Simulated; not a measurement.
**Single-point calculation, with input and output: Li₇Nb₈MoO₂₄ (part 1 of 2)**

System: Li₇Nb₈MoO₂₄ (defect cell, 40 atoms in the cell).
Method: DFT PBE, scalar-relativistic, plane waves, PAW, spin-polarised.

The structure derives from an entry of the Crystallography Open Database.

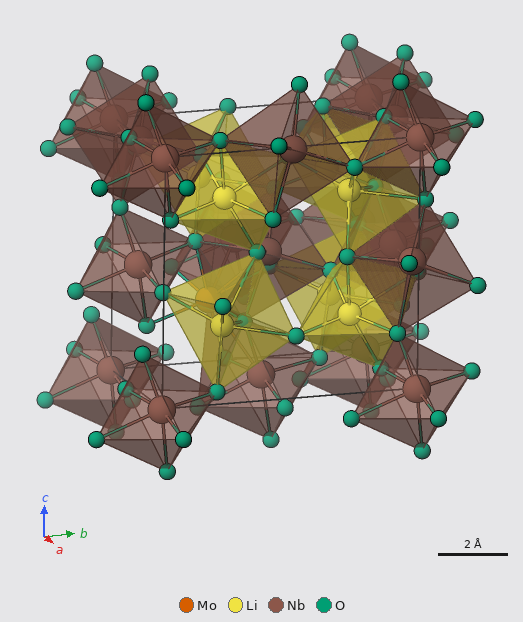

The structure as given in the input (polyhedral view of the cell of the calculation, seen slightly off an axis; polyhedra are completed across the faces of the cell).

**Summary**

```csv
quantity,value
outcome,converged
electrons treated,283
free energy,−56465.4593 eV
Fermi energy,10.895 eV
gap on the k-point mesh,0.56 eV
net moment of the cell,1.00 μB
integrated absolute moment,1.22 μB
largest force (length of the vector),0.013 eV/Å
hardware,"4 threads of Arm Neoverse N1, 98 GiB of memory available, shared host"
wall time,7.2 min (CPU time 28 min)
peak memory,2.9 GiB
```

**Remarks**

Notes on the run: the state was not tested for a lower one.

**Input file**
```yaml
crystal:
  lattice:
    - [-5.1516, -2.974278, 4.623]
    - [5.1516, -2.974278, 4.623]
    - [0.0, 5.948555, 4.623]
  atoms:
    - { symbol: Mo, position: [0.3015907522, 0.3185410448, 0.2986612731], spin: 0.47 }
    - { symbol: Li, position: [0.787933034, 0.773868493, 0.2805749731] }
    - { symbol: Li, position: [0.7743342812, 0.2792844293, 0.7815011997] }
    - { symbol: Li, position: [0.2779667064, 0.7793762395, 0.7784894461] }
    - { symbol: Li, position: [0.7921443139, 0.2735741265, 0.2766146941] }
    - { symbol: Li, position: [0.2781221285, 0.7959151587, 0.2784650415] }
    - { symbol: Li, position: [0.2748834715, 0.2789201183, 0.7874531424] }
    - { symbol: Li, position: [0.772379072, 0.7694376744, 0.7697072699] }
    - { symbol: Nb, position: [-0.0012501205, -0.0012923134, -0.0031726103] }
    - { symbol: Nb, position: [0.4710519557, 0.4933831918, 0.0135786782], spin: -0.01 }
    - { symbol: Nb, position: [0.5009183148, -0.0008959764, 0.4958014157], spin: 0.03 }
    - { symbol: Nb, position: [0.0140435948, 0.4750208009, 0.4833599191], spin: -0.02 }
    - { symbol: Nb, position: [0.5015841995, -0.0028761126, -0.00760884], spin: 0.01 }
    - { symbol: Nb, position: [-0.0288652351, 0.5061305874, -0.0142728958] }
    - { symbol: Nb, position: [-0.0047756803, -0.0246431986, 0.5057032988] }
    - { symbol: Nb, position: [0.5112211252, 0.5057282732, 0.5073619025] }
    - { symbol: O, position: [0.5639891022, 0.4058667185, 0.2462754681] }
    - { symbol: O, position: [0.0385005684, 0.9123225059, 0.2305154106] }
    - { symbol: O, position: [0.0505253025, 0.4152708003, 0.7273461368] }
    - { symbol: O, position: [0.5408774595, 0.91696701, 0.7364812163] }
    - { symbol: O, position: [0.7329332245, 0.0505606433, 0.4160933474] }
    - { symbol: O, position: [0.2511867322, 0.5671682633, 0.4034672769], spin: 0.04 }
    - { symbol: O, position: [0.2342110187, 0.037675687, 0.9118478061] }
    - { symbol: O, position: [0.7309116085, 0.5372108435, 0.9170480009] }
    - { symbol: O, position: [0.9094453359, 0.232261018, 0.0339909041] }
    - { symbol: O, position: [0.4101438374, 0.7346462867, 0.0505843236] }
    - { symbol: O, position: [0.4054659573, 0.241808451, 0.5528038318], spin: 0.03 }
    - { symbol: O, position: [0.9200184094, 0.7352610633, 0.5318047612] }
    - { symbol: O, position: [0.2196579371, 0.4004657708, 0.0464267919], spin: 0.03 }
    - { symbol: O, position: [0.731352403, 0.9107637307, 0.0443128909] }
    - { symbol: O, position: [0.7443576055, 0.416823119, 0.5489910679] }
    - { symbol: O, position: [0.2379314821, 0.9142519791, 0.5399745285] }
    - { symbol: O, position: [0.4062366873, 0.0551845066, 0.2339943608], spin: 0.01 }
    - { symbol: O, position: [0.9142116802, 0.5395947786, 0.2313179367] }
    - { symbol: O, position: [0.9093225607, 0.0417771469, 0.7329400778] }
    - { symbol: O, position: [0.4174741576, 0.5468436772, 0.7409834398], spin: 0.01 }
    - { symbol: O, position: [0.0493197268, 0.2226264322, 0.3968004582] }
    - { symbol: O, position: [0.5541172854, 0.7450577696, 0.4190479262] }
    - { symbol: O, position: [0.5363592927, 0.2344560893, 0.9144884787], spin: 0.01 }
    - { symbol: O, position: [0.0379810301, 0.7355622749, 0.9056898553] }
magnetization:
  spin_polarized: true
basis:
  ecutwfc: 420
  fft_grid_basis: typed
kpoints:
  mp_grid: { grid: [3, 3, 3] }
hamiltonian:
  xc: pbe
  pseudopotentials: { kind: paw }
scf:
  occupations: { method: gaussian, width: 0.05 }
  n_extra_bands: 15
output:
  forces: true
  stress: false
  eigenvalues: true
  bader: false
  write_density: false
  volumetric_format: npy
  populations: true
  band_densities:
    - { e_range: [-0.88, -0.27] }
    - { e_range: [0.27, 0.88] }
    - { e_range: [3.41, 3.92] }
  dos:
    e_range: [-30, 8]
    de: 0.02
    method: { smearing: { sigma: 0.03, scheme: gaussian } }
    projected: { site_lists: { Li: [Li], Mo: [Mo], Nb: [Nb], O: [O] } }
checkpoint:
  read: start.run
  write: ck
  compress: false
  write_wavefunctions: false
  write_every: 100000
```

Run as:
```bash
dft run input.yaml --threads 4 --pin off --max-ram 10240MiB --backend cpu --events-out ev --progress --plain --runs-dir out
```

**Output**
```
Warning: the band count 157 (scf.n_extra_bands) hosts the net moment |M| = 0.6100 μB (N_el = 283) but caps the reachable moment at 2·n_bands − N_el = 31.0000 μB, below the 182 bands that the automatic rule leaves for it — a moment growing past the seed, or the majority channel's smearing tail, pins there with fewer empty majority states than that count leaves; raise or omit scf.n_extra_bands unless the cap is intended
Warning: checkpoint.read: spin seed differs: saved 6167adb4d766…, current faadb317155b…; the loaded state replaces the seed-built initial guess (but the starting_ns of a DFT+U solve that opens without the state's occupation matrices), so the run may converge into the producing seed's basin, or, where the symmetry group that follows from this deck's starting moments and starting_ns does not hold the saved magnetisation, lose that magnetisation at its first build. Where atoms have moved since the state was saved, this difference can also decide whether moments are moved with them. A self-consistent run of this deck without the state starts from its starting moments and, under a DFT+U term, its starting_ns
scf.n_extra_bands = 15 over 142 filled bands (N_el = 283.0): the run solves 157 bands
Engine: dft, aarch64-unknown-linux-gnu
Pseudopotentials: kind: paw
Pseudopotential: Mo, paw, valence charge 14, recommended cutoff 420 eV (normal), Mo.paw
Pseudopotential: Li, paw, valence charge 3, recommended cutoff 420 eV (normal), Li.paw
Pseudopotential: Nb, paw, valence charge 13, recommended cutoff 420 eV (normal), Nb.paw
Pseudopotential: O, paw, valence charge 6, recommended cutoff 420 eV (normal), O.paw
Functional definition: PBE
  parameter kappa = 0.804
  parameter beta = 0.06672455060314922
  exchange = pbe_x(kappa = kappa, mu = beta*pi^2/3)
  correlation = pbe_c(beta = beta)
Crystal: 40 atoms, lattice volume = 425.010 Å³
Basis set: ecut = 420 eV, 8319 PW (Γ), exchange–correlation on 108×108×108 points (8 copies of the dense FFT grid, shifted against one another)
Bands: 157, of which v1, the nominal top of the filled ones, is band 142 counted from 1 (141 counted from 0)
Symmetry: 1 space group operations
Space group: P1 (ITA 1), of the structure as read, at distance tolerance 7.5e-5 Å
Magnetic group: BNS 1.1 (UNI 1), of the structure as read, at distance tolerance 7.5e-5 Å
k-points: 14 of 27 (time reversal used)
Non-local potential: Mo, projectors of the file, l = 0: 3, l = 1: 2, l = 2: 2, l = 3: 1
Non-local potential: Li, projectors of the file, l = 0: 3, l = 1: 2, l = 2: 1
Non-local potential: Nb, projectors of the file, l = 0: 3, l = 1: 2, l = 2: 2, l = 3: 1
Non-local potential: O, projectors of the file, l = 0: 2, l = 1: 2, l = 2: 1
PAW form: soft (Blöchl's): semilocal exchange-correlation on the pseudo side does not see the compensation charge
PAW one-centre angular grid: Mo, 590 points (default); XC on 64 Gauss nodes
PAW one-centre angular grid: Li, 110 points (default); XC on 64 Gauss nodes
PAW one-centre angular grid: Nb, 590 points (default); XC on 64 Gauss nodes
PAW one-centre angular grid: O, 110 points (default); XC on 64 Gauss nodes
Initial density: read from a saved state, or passed on in memory by an earlier SCF of this step, an earlier step, the calling program or the single point that the run made first
Stability of the state it starts from, as read at its close in the collinear treatment: not read negative (Ritz values of 1 − χ₀K, real part plus size of imaginary part, from 1.0 to 1.0, by its mixing steps under no symmetry); its run was given moments
Starting moments: Σ|m| = 0.67 μB on 11 of 40 sites; this step starts from the density that it was given
Initial wavefunctions: pseudopotential atomic-orbital guess
Functional: x = pbe(κ = 0.804, μ = 0.2195149727645171), c = pbe(β = 0.06672455060314922)
iter 1 solved again at ethr=4.58e-8 eV; its pass at ethr=3.10e-3 eV (dr2=1.30e-4 eV) is discarded
SCF iter   1: F=—  HF=-56465.461066 eV  |F-HF|=—  |Δ(HF+E_count)|=         —  Δρ=1.38e-6 (↑1.38e-6 ↓1.32e-6)  dr2=5.10e-8  dr2_m=1.92e-10  M=1.000 μB ∫|m|=1.212 μB  β_m=0.30  ethr=4.58e-8  ⟨swp⟩=3.9  Hψ=28611  notcnv=0
preconditioner: auto → Resta (q_TF=auto, 2.550 Å⁻¹)  ε∞=7.9  [insulator: Δε(μ)=0.558 eV  Ē_g=9.620 eV  σ=0.050 eV  W_gap=1.00  n_scr=110 (ndim 8)  ℏωp=25.3 eV  f_vac=0.018  D(μ)=0.00/eV (n_scr^D=0)  ε∞_Penn≈7.9]
spin=Collinear: Resta preconditioning applied to the charge; magnetization (m = ρ↑ − ρ↓) channel mixes plain (no charge-response kernel on spin).
SCF iter   2: F=—  HF=-56465.459316 eV  |F-HF|=—  |Δ(HF+E_count)|=   1.75e-3  Δρ=5.27e-7 (↑5.27e-7 ↓5.15e-7)  dr2=5.36e-9  dr2_m=2.15e-11  M=1.000 μB ∫|m|=1.212 μB  β_m=0.33  ethr=1.80e-11  ⟨swp⟩=6.0  Hψ=16557  notcnv=0
SCF iter   3: F=-56465.459316 eV  HF=-56465.459316 eV  |F-HF|=2.35e-9  |Δ(HF+E_count)|=   1.19e-9  Δρ=3.55e-7 (↑3.55e-7 ↓3.51e-7)  dr2=2.53e-9  dr2_m=1.18e-11  M=1.000 μB ∫|m|=1.212 μB  ethr=1.89e-12  ⟨swp⟩=1.0  Hψ=9503  notcnv=0
SCF 1 converged in 3 iterations: F = -56465.459316 eV  dr2 = 2.53e-9
  greatest PAW one-centre occupation: 1.000 electrons in one spin orbital (limit 2), on the Li atom at site 5 (counted from 0), in its partial waves of l = 0
NSCF: frozen V_eff on 14 k-points
SCF converged after 3 iterations
Magnetization: 1.0000 μB (142.0000 up, 141.0000 down)
Absolute magnetization: 1.2214 μB (∫|ρ↑−ρ↓|, with the PAW one-centre terms)
Spin contamination: 0.0131 ħ² per cell (⟨S²⟩ above its minimum at these occupations)
Per-site moments (μB) at R_I (Å): [(0.465804554012718, 0.8577225862108434), (8.836643788739549e-6, 0.8228630373046434), (9.37485030142516e-5, 0.8227959343850045), (2.011635872883172e-5, 0.8291534596414607), (1.3130808307834482e-5, 0.8040425108824344), (0.001375695505411479, 0.7943200710314312), (0.0010035685495279442, 0.8178581932677508), (5.654100190493669e-5, 0.836163019833237), (0.0009576826138341637, 0.7725203192125294), (-0.012699863904267831, 0.77534524326427), (0.027703080910454037, 0.7703672629742575), (-0.015711291790256075, 0.7825634040532353), (0.011901759559880966, 0.7696750340636299), (0.002369089877440545, 0.7764657489614659), (-0.0008805175902220415, 0.7745128687401301), (0.0037173426915696416, 0.7743086494570854), (-0.0017588317436554254, 0.8040425108824344), (9.90706111429194e-5, 0.7725203192125294), (0.00204971391860631, 0.7825634040532353), (0.004301558992275022, 0.7894239534320048), (-0.0015760832661882518, 0.7703672629742575), (0.039480368518793184, 0.7943200710314312), (0.00039832563993440163, 0.775972665034344), (0.0015738216916745225, 0.7879301678968146), (0.0001508391574680174, 0.7731448918501526), (0.0028251077191059496, 0.77534524326427), (0.02742651896941344, 0.8183894470637784), (0.001033594863617564, 0.7938708401751498), (0.027838911500383746, 0.8472772948400167), (0.0006178592997790859, 0.7696750340636299), (0.00028570176702617903, 0.7743086494570854), (0.0006709549529561361, 0.7781551405622694), (0.013372992619197756, 0.816014253261348), (-5.9541798542644584e-5, 0.7842241419116536), (9.154889341227657e-5, 0.7745128687401301), (0.007838730503716078, 0.7797969241898427), (0.004381897263582651, 0.8419871548263457), (0.003713548797631683, 0.7924111663521752), (0.010214934941701203, 0.7733447268132558), (0.000906890041297073, 0.7764657489614659)]
Free energy (F): -56465.459316 eV
Harris-Foulkes:  -56465.459316 eV  (|F-HF|=2.35e-9)
Internal energy: -56465.459316 eV  (E = F + TS)
E sigma→0 (E₀):  -56465.459316 eV
Fermi energy:    10.894772 eV
--- Per-component energies (eV) ---
  E_band       = -2024.286174
  E_kinetic    = 7969.562635
  E_local      = -17967.534852  (includes V_loc(G=0)·N_el)
  E_nonlocal   = 1982.278609
  E_hartree    = 6114.464489
  E_xc         = -3443.910492
  E_vxc        = -4301.363681  (∫ρ·V_xc dr)
  E_paw        = -31718.185935  (= ΣΔE_a)
  E_vpaw       = -1936.217384  (= ΣTr[D̂ρ^β])
  E_aug_tail   = 0.059224  (compensation charges beyond the density's cutoff)
  E_ewald      = -19402.192995
  E_smearing   = -0.000000  (= −TS)
  E_closure    = 0.000000  (closes the sum)
  Σ components = -56465.459316   (vs F -56465.459316, Δ=0.00e0)
--- Forces (eV/Å), atoms counted from 1 ---
  atom   1  Mo     0.00013251     0.00555253     0.00576061
  atom   2  Li    -0.00153666     0.00199798    -0.00239506
  atom   3  Li    -0.00459045     0.00086235    -0.00158275
  atom   4  Li     0.00155319     0.00007368    -0.00193290
  atom   5  Li    -0.00189383    -0.00065355    -0.00352169
  atom   6  Li    -0.00180493    -0.00010611     0.00116649
  atom   7  Li     0.00131697     0.00091898     0.00218263
  atom   8  Li    -0.00092655    -0.00349480    -0.00067796
  atom   9  Nb    -0.00650959    -0.00579136     0.00167145
  atom  10  Nb     0.00491950     0.00129415     0.00493962
  atom  11  Nb    -0.00672978    -0.00793300     0.00057661
  atom  12  Nb     0.00106759    -0.00320859    -0.00154094
  atom  13  Nb     0.00192498     0.00287954    -0.00093870
  atom  14  Nb    -0.00276629     0.00012260     0.00821560
  atom  15  Nb     0.00562819     0.00111404    -0.00168721
  atom  16  Nb     0.00223155    -0.01169760     0.00590146
  atom  17  O      0.00230532    -0.00176350     0.00169971
  atom  18  O      0.00091199     0.00131758    -0.00055049
  atom  19  O     -0.00234909     0.00475171     0.00422698
  atom  20  O      0.00035235     0.00723980     0.00485734
  atom  21  O      0.00327097     0.00097985     0.00177054
  atom  22  O     -0.00060560     0.00237725    -0.00665637
  atom  23  O     -0.00041830     0.00002495     0.00215987
  atom  24  O      0.00181123     0.00021763    -0.00023487
  atom  25  O      0.00633071    -0.00431292    -0.00241293
  atom  26  O     -0.00186675     0.00067579     0.00228044
  atom  27  O      0.00358214     0.00073948     0.00037087
  atom  28  O      0.00134413    -0.00020249     0.00145501
  atom  29  O      0.00088176    -0.00340358    -0.00000336
  atom  30  O      0.00433282     0.00123135    -0.00146475
  atom  31  O      0.00244002     0.00075748    -0.00036181
  atom  32  O      0.00127150     0.00104238     0.00034094
  atom  33  O     -0.00027269    -0.00457787    -0.00229370
  atom  34  O     -0.00322129    -0.00077842    -0.00346697
  atom  35  O      0.00125611    -0.00290454    -0.00352720
  atom  36  O     -0.00292405     0.00491263    -0.00196529
  atom  37  O      0.00130220    -0.00163703    -0.00063767
  atom  38  O     -0.00848328     0.00498458    -0.00353583
  atom  39  O     -0.00001371     0.00256223    -0.00222431
  atom  40  O     -0.00325896     0.00383593    -0.00594538
  max |Σ_I F_I| component: 1.80e-5 eV/Å
```
